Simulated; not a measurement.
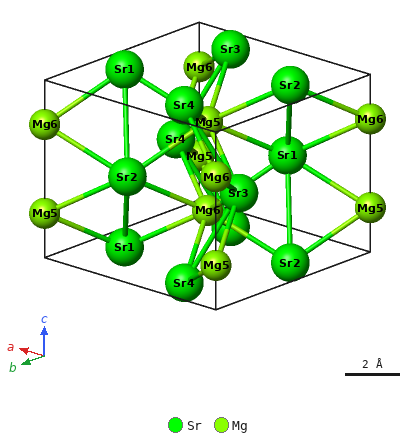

**Figure 1.** The structure (ball-and-stick view of the cell 2 times as large as that of the calculation, set on its symmetry axes, seen at an oblique angle; atoms are numbered from 1 in the order of the input). An atom can appear more than once, as a periodic image.

**Run report: Sr₂Mg (charge +0.1), single-point calculation**

Sr₂Mg (I4/mcm, 6 atoms in the cell, total charge +0.1), computed with DFT r2SCAN, scalar-relativistic, plane waves, PAW, no spin polarisation.

The structure derives from a Materials Project entry. Figures and captions count atoms from 1; the log counts them from 0 in places.

Input:
```yaml
crystal:
  lattice:
    - [-4.34644003, 4.34644003, 3.55450283]
    - [4.34644003, -4.34644003, 3.55450283]
    - [4.34644003, 4.34644003, -3.55450283]
  atoms:
    - { symbol: Sr, position: [0.66619421, 0.83380579, 0.5] }
    - { symbol: Sr, position: [0.33380579, 0.16619421, 0.5] }
    - { symbol: Sr, position: [0.16619421, 0.66619421, 0.83238842] }
    - { symbol: Sr, position: [0.83380579, 0.33380579, 0.16761158] }
    - { symbol: Mg, position: [0.25, 0.25, 0.0] }
    - { symbol: Mg, position: [0.75, 0.75, 0.0] }
total_charge: 0.1
basis:
  ecutwfc: 500
  fft_grid_basis: typed
kpoints:
  mp_grid: { grid: [6, 6, 6] }
hamiltonian:
  xc: r2scan
  pseudopotentials: { kind: paw }
scf:
  occupations: { method: gaussian, width: 0.05 }
output:
  forces: true
  stress: true
  eigenvalues: true
  bader: true
  write_density: true
  volumetric_format: npy
```

Machine: 2 threads of Arm Neoverse N1, 98 GiB of memory available, shared host.

Command:
```bash
dft run input.yaml --threads 2 --pin off --max-ram 4096MiB --backend cpu --events-out ev --progress --plain --runs-dir out
```

Log:
```
Engine: dft, aarch64-unknown-linux-gnu
Pseudopotentials: kind: paw
Pseudopotential: Sr, paw, valence charge 10, recommended cutoff 500 eV (meta_gga), Sr.paw
Pseudopotential: Mg, paw, valence charge 10, recommended cutoff 500 eV (meta_gga), Mg.paw
Functional definition: r2SCAN
  parameter k0 = 0.174
  parameter k1 = 0.065
  parameter a1 = 4.9479
  exchange = r2scan_x(k0 = k0, k1 = k1, a1 = a1)
  correlation = r2scan_c
Crystal: 6 atoms, lattice volume = 268.600 Å³
Basis set: ecut = 500 eV, 6805 PW (Γ), exchange–correlation on 216×216×216 points (64 copies of the dense FFT grid, shifted against one another)
Bands: 36, of which v1, the nominal top of the filled ones, is band 30 counted from 1 (29 counted from 0)
Symmetry: 16 space group operations
Space group: I4/mcm (ITA 140), of the structure as read, at distance tolerance 6.5e-5 Å
k-points: 30 of 216
Non-local potential: Sr, projectors of the file, l = 0: 3, l = 1: 2, l = 2: 2
Non-local potential: Mg, projectors of the file, l = 0: 3, l = 1: 2, l = 2: 1
PAW form: soft (Blöchl's): semilocal exchange-correlation on the pseudo side does not see the compensation charge
PAW frozen core: Sr, regenerated for the run's functional (the file was generated under x = pbe(κ = 0.804, μ = 0.2195149727645171), c = pbe(β = 0.06672455060314922))
PAW frozen core: Mg, regenerated for the run's functional (the file was generated under x = pbe(κ = 0.804, μ = 0.2195149727645171), c = pbe(β = 0.06672455060314922))
PAW one-centre angular grid: Sr, 302 points (default); XC on 160 Gauss nodes
PAW one-centre angular grid: Mg, 302 points (default); XC on 224 Gauss nodes
Initial density: superposition of atomic densities (neutral atoms scaled as one to the charged cell's electrons: chi_scale 0, normalization atom), corrected by the library's trained network
Initial wavefunctions: pseudopotential atomic-orbital guess
Functional: x = r2scan, c = r2scan; τ floored in thin density (d = 2e-4 eV/Å³)
SCF iter   1: F=—  HF=-18073.804696 eV  |F-HF|=—  |Δ(HF+E_count)|=         —  Δρ=5.62e-3  dr2=1.54e-1  dr2_τ=1.24e-2  ethr=1.77e-3  ⟨swp⟩=12.3  Hψ=5889  notcnv=0
preconditioner: auto → Kerker (q_TF=auto, 2.125 Å⁻¹)  [metal: Δε(μ)=0.007 eV  Ē_g=2.510 eV  σ=0.050 eV  W_gap=0.08  n_scr=46 (ndim 8)  ℏωp=7.8 eV  f_vac=0.000  D(μ)=7.48/eV (n_scr^D=46)]
SCF iter   2: F=—  HF=-18073.887474 eV  |F-HF|=—  |Δ(HF+E_count)|=   8.28e-2  Δρ=2.89e-3  dr2=6.50e-2  dr2_τ=5.59e-4  ethr=2.57e-4  ⟨swp⟩=2.6  Hψ=2163  notcnv=0  defer=29
SCF iter   3: F=—  HF=-18073.880505 eV  |F-HF|=—  |Δ(HF+E_count)|=   6.97e-3  Δρ=5.59e-4  dr2=2.95e-3  dr2_τ=9.90e-5  ethr=1.08e-4  ⟨swp⟩=3.0  Hψ=1467  notcnv=0  defer=29
SCF iter   4: F=—  HF=-18073.881255 eV  |F-HF|=—  |Δ(HF+E_count)|=   7.50e-4  Δρ=2.13e-4  dr2=1.90e-4  dr2_τ=8.28e-6  ethr=4.93e-6  ⟨swp⟩=2.4  Hψ=1771  notcnv=0  defer=29
SCF iter   5: F=—  HF=-18073.881347 eV  |F-HF|=—  |Δ(HF+E_count)|=   9.22e-5  Δρ=6.79e-5  dr2=2.22e-5  dr2_τ=2.04e-6  ethr=3.17e-7  ⟨swp⟩=2.0  Hψ=1591  notcnv=0  defer=29
SCF iter   6: F=—  HF=-18073.881275 eV  |F-HF|=—  |Δ(HF+E_count)|=   7.20e-5  Δρ=1.70e-5  dr2=1.69e-6  dr2_τ=1.93e-7  ethr=3.70e-8  ⟨swp⟩=2.0  Hψ=1635  notcnv=0  defer=29
SCF iter   7: F=—  HF=-18073.881276 eV  |F-HF|=—  |Δ(HF+E_count)|=   6.46e-7  Δρ=4.36e-6  dr2=1.19e-7  dr2_τ=2.40e-9  ethr=2.83e-9  ⟨swp⟩=2.1  Hψ=1702  notcnv=0  defer=29
SCF iter   8: F=-18073.881276 eV  HF=-18073.881276 eV  |F-HF|=8.69e-9  |Δ(HF+E_count)|=   3.84e-8  Δρ=1.72e-6  dr2=2.30e-8  dr2_τ=1.28e-9  ethr=1.67e-10  ⟨swp⟩=10.7  Hψ=5177  notcnv=0
SCF 1 converged in 8 iterations: F = -18073.881276 eV  dr2 = 2.30e-8
  greatest PAW one-centre occupation: 1.000 electrons in one spin orbital (limit 2), on the Mg atom at site 5 (counted from 0), in its partial waves of l = 0
SCF converged after 8 iterations
Free energy (F): -18073.881276 eV
Harris-Foulkes:  -18073.881276 eV  (|F-HF|=8.69e-9)
Internal energy: -18073.872025 eV  (E = F + TS)
E sigma→0 (E₀):  -18073.876651 eV
Entropy (-TS):   -0.009251 eV (-1.542 meV/atom)
Fermi energy:    5.041375 eV
--- Per-component energies (eV) ---
  E_band       = -1325.807522
  E_kinetic    = 1115.637650
  E_local      = -6713.557528  (includes V_loc(G=0)·N_el)
  E_nonlocal   = 1000.163022
  E_hartree    = 2128.073770
  E_xc         = -696.141326
  E_vxc        = -771.891211  (∫ρ·V_xc dr)
  E_paw        = -11455.841277  (= ΣΔE_a)
  E_vpaw       = -254.544213  (= ΣTr[D̂ρ^β])
  E_aug_tail   = -0.000005  (compensation charges beyond the density's cutoff)
  E_vtau       = 42.239206  (kinetic-family band-sum trace: ∫τ·v_τ [+ j·A + Jᵃ·Aᵃ] dr)
  E_ewald      = -3451.569769
  E_core_change = -0.636562  (= ΣΔE_core)
  E_smearing   = -0.009251  (= −TS)
  E_closure    = 0.000000  (closes the sum)
  E_deformation_potential = 0.983296  (in the stress; not in F)
  Σ components = -18073.881276   (vs F -18073.881276, Δ=0.00e0)
--- Forces (eV/Å), atoms counted from 1 ---
  atom   1  Sr    -0.02813515     0.02813515    -0.00000000
  atom   2  Sr     0.02813515    -0.02813515    -0.00000000
  atom   3  Sr     0.02813515     0.02813515     0.00000000
  atom   4  Sr    -0.02813515    -0.02813515     0.00000000
  atom   5  Mg     0.00000000    -0.00000000     0.00000000
  atom   6  Mg     0.00000000     0.00000000     0.00000000
  max |Σ_I F_I| component: 1.13e-17 eV/Å
--- Stress (GPa, compression-positive) ---
        0.279365       0.000000       0.000000
        0.000000       0.279365       0.000000
       -0.000000       0.000000       0.357932
  P = ⅓ Tr σ = 0.3056 GPa (3.056 kbar)
--- Band table (eV; the first three rows and the last of 30) ---
  k-point 0: bands = ["-73.9813", "-73.9811", "-39.0831", "-39.0831", "-39.0827", "-39.0827", "-39.0754", "-39.0705", "-32.7523", "-32.7445", "-32.7357", "-32.7357", "-14.2071", "-14.1848", "-14.1631", "-14.1631", "-14.1167", "-14.1167", "-14.0852", "-14.0682", "-14.0540", "-14.0540", "-14.0432", "-14.0338", "0.3159", "3.5125", "3.9723", "4.6290", "4.6290", "4.7100", "5.1929", "5.3247", "5.4427", "5.4427", "5.5171", "5.5171"]
  k-point 1: bands = ["-73.9813", "-73.9811", "-39.0831", "-39.0831", "-39.0827", "-39.0827", "-39.0754", "-39.0705", "-32.7515", "-32.7445", "-32.7364", "-32.7357", "-14.2015", "-14.1886", "-14.1680", "-14.1632", "-14.1148", "-14.1093", "-14.0785", "-14.0649", "-14.0639", "-14.0601", "-14.0422", "-14.0356", "0.4422", "3.4621", "3.5227", "4.4825", "4.6709", "4.7376", "5.1094", "5.3817", "5.4939", "5.6367", "5.6584", "5.6800"]
  k-point 2: bands = ["-73.9813", "-73.9811", "-39.0831", "-39.0831", "-39.0827", "-39.0827", "-39.0754", "-39.0705", "-32.7498", "-32.7444", "-32.7383", "-32.7357", "-14.1982", "-14.1808", "-14.1763", "-14.1634", "-14.1089", "-14.1053", "-14.0805", "-14.0722", "-14.0645", "-14.0570", "-14.0437", "-14.0412", "0.7804", "2.6582", "3.5431", "4.2581", "4.7874", "4.9097", "5.0338", "5.2038", "5.5516", "5.6125", "5.8682", "6.0113"]
  k-point 29: bands = ["-73.9813", "-73.9811", "-39.0831", "-39.0831", "-39.0827", "-39.0827", "-39.0754", "-39.0705", "-32.7439", "-32.7439", "-32.7402", "-32.7401", "-14.2088", "-14.2049", "-14.1358", "-14.1346", "-14.1208", "-14.1208", "-14.1140", "-14.0584", "-14.0584", "-14.0505", "-14.0505", "-14.0368", "1.6233", "2.9915", "2.9915", "3.3877", "3.6205", "3.7698", "5.5386", "5.5386", "6.0369", "6.1634", "6.6575", "6.9159"]
--- Bader charges: 6 sites ---
  site symbol  charge [e]  shift [e] shared [e]
     0     Sr      0.9331     0.0000     0.9198
     1     Sr      0.9331     0.0000     0.9198
     2     Sr      0.9331     0.0000     0.9198
     3     Sr      0.9331     0.0000     0.9197
     4     Mg     -1.7894     0.0000    -1.7894
     5     Mg     -1.7896     0.0000    -1.7896
  maxima off the nuclei: 2, with 0.0535 electrons
  on the straight line to a nucleus their density falls by 1.0e-3 of itself; PAW files or a low cutoff
  can make one that falls by little (a run on other files and one at a higher cutoff tell): if they did, read the shared
  charge, to which what the maxima have on the atom's side is counted
  estimated error of the sums over rays = 5.8e-4 e
```

Key numbers:

```csv
quantity,value
outcome,converged
space group (tolerance 0.01 Å),I4/mcm (140)
electrons treated,59.900
free energy,−18073.8813 eV
Fermi energy,5.041 eV
gap on the k-point mesh,none (metallic)
pressure,0.31 GPa
largest force (length of the vector),0.040 eV/Å
wall time,68 s (CPU time 2.2 min)
peak memory,1.2 GiB
```

Notes:

The cell is charged and computed with a neutralising background, so its energy and pressure depend on the cell and aren't those of a real crystal.
